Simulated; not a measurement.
# Single-point calculation, with input and output: MgSe

System: MgSe (2 atoms in the cell).
Method: DFT LDA, scalar-relativistic, plane waves, PAW, no spin polarisation.

The structure derives from an entry of the Crystallography Open Database. Figures and captions count atoms from 1; the log counts them from 0 in places.

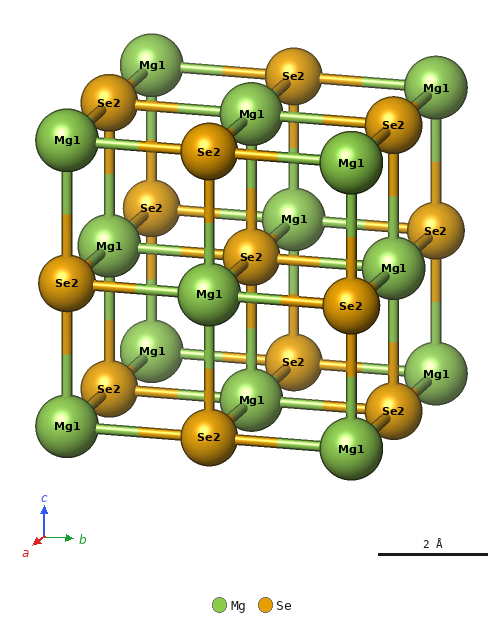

Figure 1. The structure (ball-and-stick view of the cell 4 times as large as that of the calculation, set on its symmetry axes, seen slightly off an axis; atoms are numbered from 1 in the order of the input). Near neighbours in the crystal (not all of them lie inside the picture): Mg has 6 Se at 2.73 Å; Se has 6 Mg at 2.73 Å.

## The input
```yaml
crystal:
  lattice:
    - [0.0, 2.7255, 2.7255]
    - [2.7255, 0.0, 2.7255]
    - [2.7255, 2.7255, 0.0]
  atoms:
    - { symbol: Mg, position: [0.0, 0.0, 0.0] }
    - { symbol: Se, position: [0.5, 0.5, 0.5] }
basis:
  ecutwfc: 420
kpoints:
  mp_grid: { grid: [6, 6, 6] }
hamiltonian:
  xc: lda
scf:
  occupations: { method: gaussian, width: 0.1 }
output:
  forces: true
  stress: true
  eigenvalues: true
```

Run on 1 thread of an Arm (aarch64) CPU, shared host.

Run as:
```bash
dft run input.yaml --threads 1 --pin off --max-ram 2560MiB --backend cpu --events-out ev --progress --plain --runs-dir out
```

## Log
```
Engine: dft, aarch64-unknown-linux-gnu
Pseudopotentials: kind: paw
Pseudopotential: Mg, paw, valence charge 10, recommended cutoff 420 eV (normal), Mg.paw
Pseudopotential: Se, paw, valence charge 16, recommended cutoff 420 eV (normal), Se.paw
Functional definition: SPW92
  exchange = slater_x
  correlation = pw_c
Crystal: 2 atoms, lattice volume = 40.492 Å³
Basis set: ecut = 420 eV, 749 PW (Γ)
Bands: 17, of which v1, the nominal top of the filled ones, is band 13 counted from 1 (12 counted from 0)
Symmetry: 48 space group operations
Space group: Fm-3m (ITA 225), of the structure as read, at distance tolerance 3.4e-5 Å
k-points: 16 of 216
Non-local potential: Mg, projectors of the file, l = 0: 3, l = 1: 2, l = 2: 1
Non-local potential: Se, projectors of the file, l = 0: 2, l = 1: 2, l = 2: 3, l = 3: 1
PAW form: soft (Blöchl's): semilocal exchange-correlation on the pseudo side does not see the compensation charge
PAW frozen core: Mg, regenerated for the run's functional, and the local potential with it (the file was generated under x = pbe(κ = 0.804, μ = 0.2195149727645171), c = pbe(β = 0.06672455060314922))
PAW frozen core: Se, regenerated for the run's functional, and the local potential with it (the file was generated under x = pbe(κ = 0.804, μ = 0.2195149727645171), c = pbe(β = 0.06672455060314922))
PAW one-centre angular grid: Mg, 110 points (default); XC on 64 Gauss nodes
PAW one-centre angular grid: Se, 590 points (default); XC on 64 Gauss nodes
Initial density: superposition of atomic densities (neutral atoms: chi_scale 0, normalization atom), corrected by the library's trained network
Initial wavefunctions: pseudopotential atomic-orbital guess
Functional: x = slater, c = lda
SCF iter   1: F=—  HF=-7287.438096 eV  |F-HF|=—  |Δ(HF+E_count)|=         —  Δρ=5.92e-3  dr2=5.15e-3  ethr=1.77e-3  ⟨swp⟩=5.1  Hψ=1298  notcnv=0
preconditioner: auto → none  [insulator: Δε(μ)=1.658 eV  Ē_g=11.194 eV  σ=0.100 eV  W_gap=1.00  n_scr=14 (ndim 8)  ℏωp=16.5 eV  f_vac=0.000  D(μ)=0.00/eV (n_scr^D=0)  ε∞_Penn≈3.2]
SCF iter   2: F=—  HF=-7287.433488 eV  |F-HF|=—  |Δ(HF+E_count)|=   4.61e-3  Δρ=2.25e-3  dr2=1.03e-3  ethr=1.98e-5  ⟨swp⟩=2.0  Hψ=553  notcnv=0
SCF iter   3: F=—  HF=-7287.433104 eV  |F-HF|=—  |Δ(HF+E_count)|=   3.84e-4  Δρ=5.61e-4  dr2=8.66e-5  ethr=3.95e-6  ⟨swp⟩=2.0  Hψ=479  notcnv=0
SCF iter   4: F=—  HF=-7287.433068 eV  |F-HF|=—  |Δ(HF+E_count)|=   3.69e-5  Δρ=1.34e-4  dr2=4.43e-6  ethr=3.33e-7  ⟨swp⟩=2.0  Hψ=464  notcnv=0
SCF iter   5: F=—  HF=-7287.433066 eV  |F-HF|=—  |Δ(HF+E_count)|=   1.21e-6  Δρ=2.27e-5  dr2=1.96e-7  ethr=1.70e-8  ⟨swp⟩=2.2  Hψ=453  notcnv=0
SCF iter   6: F=-7287.433066 eV  HF=-7287.433066 eV  |F-HF|=2.14e-9  |Δ(HF+E_count)|=   3.45e-8  Δρ=3.65e-6  dr2=5.64e-9  ethr=3.85e-10  ⟨swp⟩=4.2  Hψ=869  notcnv=0
SCF 1 converged in 6 iterations: F = -7287.433066 eV  dr2 = 5.64e-9
  greatest PAW one-centre occupation: 1.000 electrons in one spin orbital (limit 2), on the Mg atom at site 0 (counted from 0), in its partial waves of l = 0
SCF converged after 6 iterations
Free energy (F): -7287.433066 eV
Harris-Foulkes:  -7287.433066 eV  (|F-HF|=2.14e-9)
Internal energy: -7287.433066 eV  (E = F + TS)
E sigma→0 (E₀):  -7287.433066 eV
Fermi energy:    8.339472 eV
--- Per-component energies (eV) ---
  E_band       = -707.554981
  E_kinetic    = 197.875968
  E_local      = -3831.773091  (includes V_loc(G=0)·N_el)
  E_nonlocal   = -494.092909
  E_hartree    = 1686.603962
  E_xc         = -134.001739
  E_vxc        = -138.034958  (∫ρ·V_xc dr)
  E_paw        = -2097.954602  (= ΣΔE_a)
  E_vpaw       = 185.259444  (= ΣTr[D̂ρ^β])
  E_aug_tail   = -0.000617  (compensation charges beyond the density's cutoff)
  E_ewald      = -2616.457878
  E_core_change = 2.367842  (= ΣΔE_core)
  E_smearing   = -0.000000  (= −TS)
  E_closure    = -0.000000  (closes the sum)
  Σ components = -7287.433066   (vs F -7287.433066, Δ=0.00e0)
--- Forces (eV/Å), atoms counted from 1 ---
  atom   1  Mg    -0.00000000     0.00000000    -0.00000000
  atom   2  Se     0.00000000     0.00000000    -0.00000000
  max |Σ_I F_I| component: 1.04e-29 eV/Å
--- Stress (GPa, compression-positive) ---
       -2.095215      -0.000000       0.000000
        0.000000      -2.095215      -0.000000
        0.000000       0.000000      -2.095215
  P = ⅓ Tr σ = -2.0952 GPa (-20.952 kbar)
--- Band table (eV; the first three rows and the last of 16) ---
  k-point 0: bands = ["-67.1104", "-38.8776", "-38.8776", "-38.8711", "-38.8711", "-38.8711", "-34.5356", "-34.5356", "-34.5356", "-5.4850", "7.5104", "7.5104", "7.5104", "9.8856", "14.8898", "14.8898", "14.8898"]
  k-point 1: bands = ["-67.1104", "-38.8777", "-38.8777", "-38.8711", "-38.8711", "-38.8711", "-34.5365", "-34.5356", "-34.5356", "-5.2535", "5.6433", "7.3427", "7.3427", "11.2291", "14.5803", "15.0484", "15.0484"]
  k-point 2: bands = ["-67.1103", "-38.8778", "-38.8778", "-38.8710", "-38.8709", "-38.8709", "-34.5383", "-34.5357", "-34.5357", "-4.7052", "3.4559", "7.0556", "7.0556", "11.3923", "13.9792", "13.9792", "15.9187"]
  k-point 15: bands = ["-67.1102", "-38.8778", "-38.8775", "-38.8711", "-38.8707", "-38.8705", "-34.5384", "-34.5374", "-34.5368", "-4.0266", "3.6675", "4.8214", "5.0867", "10.9741", "13.2613", "15.5834", "16.9251"]
```

## Summary

```tsv
quantity	value
outcome	converged
space group (tolerance 0.01 Å)	Fm-3m (225)
electrons treated	26
free energy	−7287.4331 eV
Fermi energy	8.339 eV
gap on the k-point mesh	1.66 eV
pressure	−2.10 GPa
largest force (length of the vector)	under 0.001 eV/Å
wall time	0.99 s
peak memory	0.26 GiB
```
